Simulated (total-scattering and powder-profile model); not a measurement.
# NaCuO₂: one structure, two pair distribution functions

NaCuO₂ in the orthorhombic space group Cmcm, a = 3.542 Å, b = 10.803 Å and c = 5.335 Å (computed by DFT). Both functions were computed from this structure, cut at Q = 35 Å⁻¹.

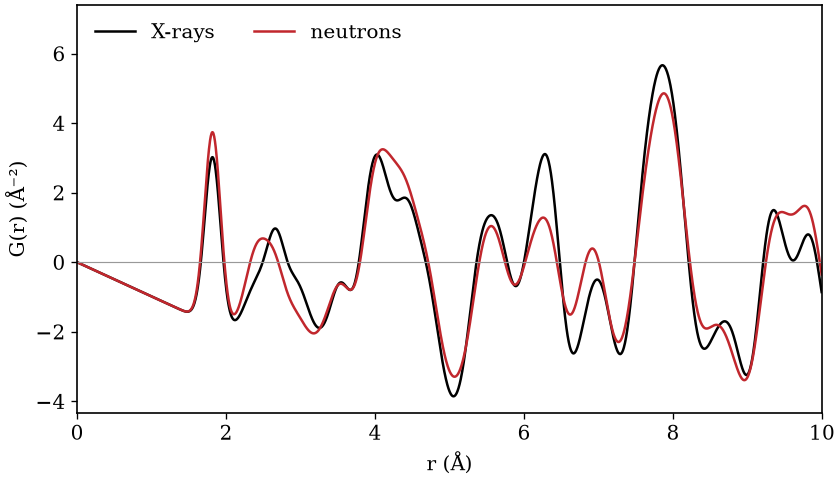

Every pair of atoms contributes at the same distance to both curves, but not with the same weight, since it counts by the product of what both atoms scatter. Cu–Cu pairs, nearest at 2.67 Å, have a weight of 4.29 with X-rays and 1.81 with neutrons (1 would be a pair of average scatterers). X-rays weigh atoms by their electrons (Cu 29, Na 11 and O 8), neutrons by nuclear scattering lengths (Cu 7.7 fm, Na 3.6 fm and O 5.8 fm). The structure is taken as given: this run doesn't tell whether it is the form that the compound takes at room conditions.
